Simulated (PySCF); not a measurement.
**LiO (lithium oxide) at UPBE/def2-TZVPPD**

What is the energy change on altering one bond length of LiO (lithium oxide) at UPBE/def2-TZVPPD? 

The calculation is run with PySCF 2.14.0.

4 further runs of the same task are left out: 4 set aside as unsound or not needed.

## 1. The structure to begin with

The species is LiO (2 atoms), meant as a doublet with charge 0. SMILES: `[Li][O]`. The coordinates come from a PBE0-D4/def2-TZVP relaxation.

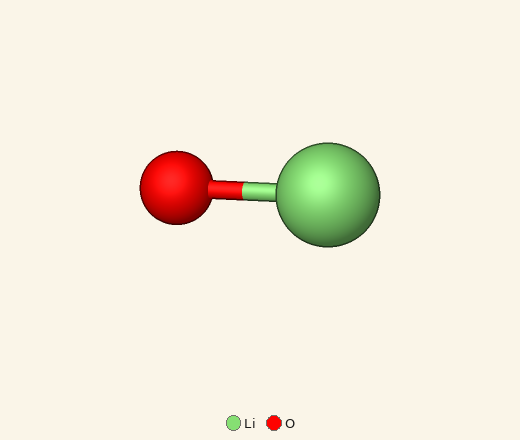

Viewed from a chosen angle; lithium green, oxygen red.

## 2. The energy at UPBE/def2-TZVPPD

run.py reads:

```python
from pyscf import gto, dft

molecule = gto.M(
    atom='''
Li     0.000000     0.000000    -0.108546
O      0.000000     0.000000     3.067479
''',
    max_memory=1860,
    verbose=4,
    basis='def2-tzvppd',
    spin=1,
    unit='bohr',
)

myscf = dft.UKS(molecule)
myscf.xc = 'pbe'
myscf.conv_tol = 1e-10
myscf.grids.level = 5
myscf.kernel()
if not myscf.converged:
    myscf = myscf.newton().run(myscf.mo_coeff, myscf.mo_occ)

energy = myscf.e_tot
print('E = %.10f Eh' % energy)
```

Started as:

```bash
$ OMP_NUM_THREADS=1 python run.py
```

What it wrote:

```text
PySCF version 2.14.0

[INPUT] num. atoms = 2
[INPUT] num. electrons = 11
[INPUT] charge = 0
[INPUT] spin (= nelec alpha-beta = 2S) = 1
[INPUT] symmetry False subgroup None
[INPUT] Mole.unit = bohr
[INPUT] Symbol           X                Y                Z      unit          X                Y                Z       unit  Magmom
[INPUT]  1 Li     0.000000000000   0.000000000000  -0.057440069537 AA    0.000000000000   0.000000000000  -0.108546000000 Bohr   0.0
[INPUT]  2 O      0.000000000000   0.000000000000   1.623239981776 AA    0.000000000000   0.000000000000   3.067479000000 Bohr   0.0

nuclear repulsion = 7.55661558079675
number of shells = 24
number of NR pGTOs = 83
number of NR cGTOs = 62
basis = def2-tzvppd
ecp = {}

******** <class 'pyscf.dft.uks.UKS'> ********
method = UKS
initial guess = minao
damping factor = 0
level_shift factor = 0
DIIS = <class 'pyscf.scf.diis.CDIIS'>
diis_start_cycle = 1
diis_space = 8
diis_damp = 0
SCF conv_tol = 1e-10
SCF conv_tol_grad = None
SCF max_cycles = 50
direct_scf = True
direct_scf_tol = 1e-13
number electrons alpha = 6  beta = 5
XC library pyscf.dft.libxc version 7.0.0
    S. Lehtola, C. Steigemann, M. J.T. Oliveira, and M. A.L. Marques.,  SoftwareX 7, 1–5 (2018)
XC functionals = pbe
    J. P. Perdew, K. Burke, and M. Ernzerhof.,  Phys. Rev. Lett. 77, 3865 (1996)
    J. P. Perdew, K. Burke, and M. Ernzerhof.,  Phys. Rev. Lett. 78, 1396 (1997)
    J. P. Perdew, K. Burke, and M. Ernzerhof.,  Phys. Rev. Lett. 77, 3865 (1996)
    J. P. Perdew, K. Burke, and M. Ernzerhof.,  Phys. Rev. Lett. 78, 1396 (1997)
radial grids:
    Treutler-Ahlrichs [JCP 102, 346 (1995); DOI:10.1063/1.469408] (M4) radial grids

becke partition: Becke, JCP 88, 2547 (1988); DOI:10.1063/1.454033
pruning grids: <function nwchem_prune>
grids dens level: 5
symmetrized grids: False
atomic radii adjust function: <function treutler_atomic_radii_adjust>
small_rho_cutoff = 0
Set gradient conv threshold to 1e-05
tot grids = 84552
init E= -82.4804751627327
[... the frontier-level lines of each cycle are left out ...]



cycle= 1 E= -82.5059414533621  delta_E= -0.0255  |g|= 0.48  |ddm|= 0.716
cycle= 2 E= -79.0681880070377  delta_E= 3.44  |g|= 1.97  |ddm|= 2.22
cycle= 3 E= -82.6053421023131  delta_E= -3.54  |g|= 0.0761  |ddm|= 2.17
cycle= 4 E= -82.6102350678865  delta_E= -0.00489  |g|= 0.0325  |ddm|= 0.103
cycle= 5 E= -82.6106947738828  delta_E= -0.00046  |g|= 0.00762  |ddm|= 0.0152
cycle= 6 E= -82.6107183649801  delta_E= -2.36e-05  |g|= 0.00214  |ddm|= 0.00335
cycle= 7 E= -82.6107205139969  delta_E= -2.15e-06  |g|= 0.000186  |ddm|= 0.00115
cycle= 8 E= -82.6107205348937  delta_E= -2.09e-08  |g|= 3.47e-05  |ddm|= 0.000167
cycle= 9 E= -82.6107205356488  delta_E= -7.55e-10  |g|= 7.41e-06  |ddm|= 3.57e-05
cycle= 10 E= -82.610720535739  delta_E= -9.02e-11  |g|= 4.83e-06  |ddm|= 2.03e-05
Extra cycle  E= -82.6107205358048  delta_E= -6.58e-11  |g|= 4.87e-06  |ddm|= 1.88e-05
converged SCF energy = -82.6107205358048  <S^2> = 0.75333349  2S+1 = 2.0033307
E = -82.6107205358 Eh
```

Run time: 4.8 s. Hardware: 1 thread of Arm Neoverse V2, shared host; peak memory 0.3 GiB.

## 3. The distorted shape, same level

mol.xyz reads:

```xyz
2
LiO
Li     0.000000     0.000000    -1.401960
O      0.000000     0.000000     1.623240
```

input.py reads:

```python
from pyscf import gto, dft

molecule = gto.Mole()
molecule.atom = 'mol.xyz'
molecule.charge = 0
molecule.basis = 'def2-tzvppd'
molecule.spin = 1
molecule.verbose = 3
molecule.max_memory = 1860
molecule.build()

myscf = dft.UKS(molecule)
myscf.xc = 'pbe'
myscf.conv_tol = 1e-10
myscf.grids.level = 5
myscf.kernel()
if not myscf.converged:
    myscf = myscf.newton().run(myscf.mo_coeff, myscf.mo_occ)

etot = myscf.e_tot
print('E = %.10f Eh' % etot)
```

Started as:

```bash
$ OMP_NUM_THREADS=1 python input.py
```

What it wrote:

```text
WARN: HOMO -0.33378326452804 >= LUMO -0.333783264528049

WARN: HOMO -0.0305103371722099 >= LUMO -0.0299164355458694

converged SCF energy = -82.5355164996777  <S^2> = 0.94226751  2S+1 = 2.1838201
E = -82.5355164997 Eh
```

It took 7.2 s on 1 thread of Arm Neoverse V2, shared host; peak memory 0.3 GiB.

## 4. Summary of results

Level: UPBE/def2-TZVPPD.

```
                                                          quantity         value
                                         first shape: total energy  -82.61072 Eh
                                        first shape: dipole moment        6.37 D
                   first shape: HOMO energy (highest over α and β)      -4.39 eV
                    first shape: LUMO energy (lowest over α and β)      -3.60 eV
                                                 first shape: ⟨S²⟩         0.753
                                     distorted shape: total energy  -82.53552 Eh
                                    distorted shape: dipole moment        8.72 D
               distorted shape: HOMO energy (highest over α and β)      -3.61 eV
                distorted shape: LUMO energy (lowest over α and β)      -3.25 eV
                                             distorted shape: ⟨S²⟩         0.942
energy change with the Li1–O2 bond stretched from 1.681 to 3.025 Å      2.046 eV
```

With the Li1–O2 bond stretched from 1.681 to 3.025 Å the energy rises by 2.05 eV (197 kJ/mol). The first shape isn't relaxed at this level, so the change isn't measured from a minimum. ⟨S²⟩ (distorted shape) is 0.94 where a pure doublet has 0.75: the reference is spin-contaminated.
